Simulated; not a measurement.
# The cluster Zn2O2: one molecule under many settings

How do the results and run time of the cluster Zn2O2 respond when the settings are drawn wide?

Computed with an electronic-structure code, Gaussian basis. Level: the settings change from run to run.

## (1) The geometry

An earlier PBE0-D4/def2-SVP relaxation fixed the geometry.

4 atoms, charge 0, spin multiplicity 1.

Atoms are counted from 1 here; the program's logs count them from 0.

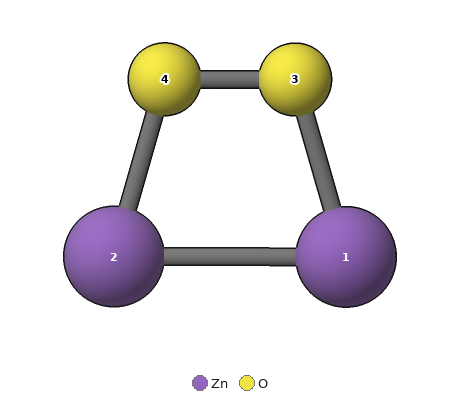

The geometry (zinc purple, oxygen yellow); atoms are numbered from 1 in the order of the file.

Geometry (Å):

```xyz
4
O2Zn2
Zn    0.0223    0.9140   -1.2382
Zn   -1.3452   -0.7440   -0.0761
O     1.0461    0.3814    0.3303
O     0.2768   -0.5514    0.9840
```

## (2) r2SCANh/def2-SVP

Options: atoms shaken by 0.15 Å, D4 dispersion.

Input file in.yaml:

```yaml
crystal:
  periodic: [false, false, false]
  atoms:
    - {symbol: Zn, position_ang: [0.059693, 1.016113, -1.074472]}
    - {symbol: Zn, position_ang: [-1.183637, -0.770969, -0.163166]}
    - {symbol: O, position_ang: [0.649944, 0.427755, 0.375141]}
    - {symbol: O, position_ang: [0.227296, -0.662500, 0.691699]}
basis:
  gaussian: {orbitals: def2-SVP}
hamiltonian: {xc: {name: r2SCANh}, dispersion: d4}
scf: {omitted_lower_state_checks: [starts]}
output: {forces: true}
```

Launch:

```
$ dft run in.yaml --threads 2 --pin off --events-out ev --progress --plain --max-ram 4352MiB
```

The log of the run (excerpt; [...] marks lines left out):

```text
Functional definition: r2SCANh
  name "r2SCANh"
  cite "Bursch, Neugebauer, Ehlert & Grimme, J. Chem. Phys. 156, 134105 (2022) doi:10.1063/5.0086040"
  cite "Furness, Kaplan, Ning, Perdew & Sun, J. Phys. Chem. Lett. 11, 8208 (2020) doi:10.1021/acs.jpclett.0c02405"
  cite "Furness, Kaplan, Ning, Perdew & Sun, J. Phys. Chem. Lett. 11, 9248 (2020) doi:10.1021/acs.jpclett.0c03077"
  parent r2scan
[...]
853 factors; integrals over basis functions are off by at most 1.0e-3 eV
[...]
mean field -100906.33512178 eV, -3708.2394189549 hartree, gradient 4.8e-5 eV, S^2 0.000000; 0 other end points of the search recorded, 0 dependent functions left out
[...]
reference -100906.33513639 eV, -3708.2394194919 hartree; 38, 38 occupied and 52, 52 virtual orbitals, 853 factors
Total energy: -100906.35477979 eV, -3708.2401413734 hartree
Atom 0 at     0.059693     1.016113    -1.074472 Å, force    -2.040880     2.619882    -5.427083 eV/Å
Atom 1 at    -1.183637    -0.770969    -0.163166 Å, force    -6.507661    -1.421046    -3.510137 eV/Å
Atom 2 at     0.649944     0.427755     0.375141 Å, force     7.142467     8.284058     2.471429 eV/Å
Atom 3 at     0.227296    -0.662500     0.691699 Å, force     1.406074    -9.482894     6.465791 eV/Å
Dipole moment:    -0.268704     0.150770    -0.358255 e Å
Checks for a lower state left out: starts
```

Run time: 6 s. Hardware: 2 threads of Arm Neoverse V1, shared host.

Largest force 11.563 eV/Å, dipole 2.27 D.

## (3) BHLYP/aug-cc-pVDZ

Set apart from the defaults: atoms shaken by 0.08 Å, a grid of angular degree 23.

Input file in.yaml:

```yaml
crystal:
  periodic: [false, false, false]
  atoms:
    - {symbol: Zn, position_ang: [0.002884, 0.959687, -1.112765]}
    - {symbol: Zn, position_ang: [-1.292490, -0.623690, -0.031221]}
    - {symbol: O, position_ang: [1.131011, 0.473690, 0.319223]}
    - {symbol: O, position_ang: [0.395608, -0.631997, 0.860588]}
basis:
  gaussian: {orbitals: aug-cc-pVDZ, final_grid: {core_spheres: 8, valence_spheres: 7, degree: 23}}
hamiltonian: {xc: {name: BHLYP}}
scf: {omitted_lower_state_checks: [starts]}
output: {forces: true}
```

The command is unchanged.

The log of the run (excerpt; [...] marks lines left out):

```text
Functional definition: BHLYP
  name "BHLYP"
  cite "Becke, J. Chem. Phys. 98, 1372 (1993) doi:10.1063/1.464304"
  cite "Becke, Phys. Rev. A 38, 3098 (1988) doi:10.1103/PhysRevA.38.3098"
  cite "Lee, Yang & Parr, Phys. Rev. B 37, 785 (1988) doi:10.1103/PhysRevB.37.785"
[...]
1679 factors; integrals over basis functions are off by at most 9.2e-4 eV
[...]
mean field -100928.10074517 eV, -3709.0392908612 hartree, gradient 2.3e-5 eV, S^2 0.000000; 0 other end points of the search recorded, 0 dependent functions left out
[...]
reference -100928.10089496 eV, -3709.0392963659 hartree; 38, 38 occupied and 126, 126 virtual orbitals, 1679 factors
Total energy: -100928.10089496 eV, -3709.0392963659 hartree
Atom 0 at     0.002884     0.959687    -1.112765 Å, force     0.364100     0.620760    -0.417056 eV/Å
Atom 1 at    -1.292490    -0.623690    -0.031221 Å, force    -0.256168    -0.469027     0.321440 eV/Å
Atom 2 at     1.131011     0.473690     0.319223 Å, force    -0.265639    -0.359375     0.044324 eV/Å
Atom 3 at     0.395608    -0.631997     0.860588 Å, force     0.157706     0.207642     0.051292 eV/Å
Dipole moment:    -0.797415     0.114998    -0.634685 e Å
Checks for a lower state left out: starts
```

It took 12 s on 2 threads of Arm Neoverse V1, shared host; peak memory 0.57 GiB.

Largest force 0.832 eV/Å, dipole 4.93 D.

## (4) HSE06/def2-mTZVPP

This run has unrestricted orbitals.

Input file in.yaml:

```yaml
crystal:
  periodic: [false, false, false]
  atoms:
    - {symbol: Zn, position_ang: [0.022264, 0.914022, -1.238151]}
    - {symbol: Zn, position_ang: [-1.345201, -0.744031, -0.076144]}
    - {symbol: O, position_ang: [1.046090, 0.381390, 0.330318]}
    - {symbol: O, position_ang: [0.276847, -0.551382, 0.983978]}
basis:
  gaussian: {orbitals: def2-mTZVPP}
magnetization: {spin_polarized: true, initial_magnetization: 0}
hamiltonian: {xc: {name: HSE06}}
scf: {omitted_lower_state_checks: [starts]}
output: {forces: true}
```

Launched as before.

The log of the run (excerpt; [...] marks lines left out):

```text
Functional definition: HSE06
  name "HSE06"
  cite "Heyd, Scuseria & Ernzerhof, J. Chem. Phys. 118, 8207 (2003) doi:10.1063/1.1564060"
  cite "Krukau, Vydrov, Izmaylov & Scuseria, J. Chem. Phys. 125, 224106 (2006) doi:10.1063/1.2404663"
  cite "Heyd & Scuseria, J. Chem. Phys. 120, 7274 (2004) doi:10.1063/1.1668634"
  cite "Ernzerhof & Perdew, J. Chem. Phys. 109, 3313 (1998) doi:10.1063/1.476928"
  cite "Perdew, Burke & Ernzerhof, Phys. Rev. Lett. 77, 3865 (1996) doi:10.1103/PhysRevLett.77.3865"
  parent pbe
[...]
  # The whole range is PBE's own exchange, as in plane waves. The composition of these papers is wPBEh.
[...]
1161 factors; integrals over basis functions are off by at most 7.3e-4 eV
73 factors; integrals over basis functions are off by at most 5.0e-7 eV
[...]
mean field -100913.28125101 eV, -3708.4946844959 hartree, gradient 5.8e-6 eV, S^2 0.051777; 1 other end points of the search recorded, 0 dependent functions left out
[...]
reference -100913.28128830 eV, -3708.4946858663 hartree; 38, 38 occupied and 76, 76 virtual orbitals, 1161 factors
Total energy: -100913.28128830 eV, -3708.4946858663 hartree
Atom 0 at     0.022264     0.914022    -1.238151 Å, force    -0.010041     0.087410    -0.128323 eV/Å
Atom 1 at    -1.345201    -0.744031    -0.076144 Å, force    -0.138458    -0.068329    -0.019206 eV/Å
Atom 2 at     1.046090     0.381390     0.330318 Å, force     0.295322     0.258498    -0.114094 eV/Å
Atom 3 at     0.276847    -0.551382     0.983978 Å, force    -0.146823    -0.277579     0.261623 eV/Å
Dipole moment:    -0.621386     0.079845    -0.617327 e Å
Checks for a lower state left out: starts
```

It took 22 s on 2 threads of Arm Neoverse V1, shared host.

Largest force 0.409 eV/Å, dipole 4.22 D, ⟨S²⟩ 0.052.

## (5) The runs in one table

| level | charge | multiplicity | geometry | functions | energy (eV) | time |
| --- | --- | --- | --- | --- | --- | --- |
| r2SCANh/def2-SVP | 0 | 1 | shaken | 90 | -100906.355 | 6 s |
| BHLYP/aug-cc-pVDZ | 0 | 1 | shaken | 164 | -100928.101 | 12 s |
| HSE06/def2-mTZVPP | 0 | 1 | relaxed | 114 | -100913.281 | 22 s |

## (6) Summary of results

```
quantity                    value
    runs                        3
quickest    r2SCANh/def2-SVP, 6 s
 slowest  HSE06/def2-mTZVPP, 22 s
```

The runs differ in state or geometry as well as level, so their energies can't be set against each other. Run time spans a factor of 4, from r2SCANh/def2-SVP to HSE06/def2-mTZVPP. The jobs differ in tasks and options as well as level. At the PBE0-D4/def2-SVP geometry and in the same state, runs without warnings or point charges leave forces up to 0.41 eV/Å (HSE06/def2-mTZVPP), against 11.6 eV/Å where the atoms were moved.
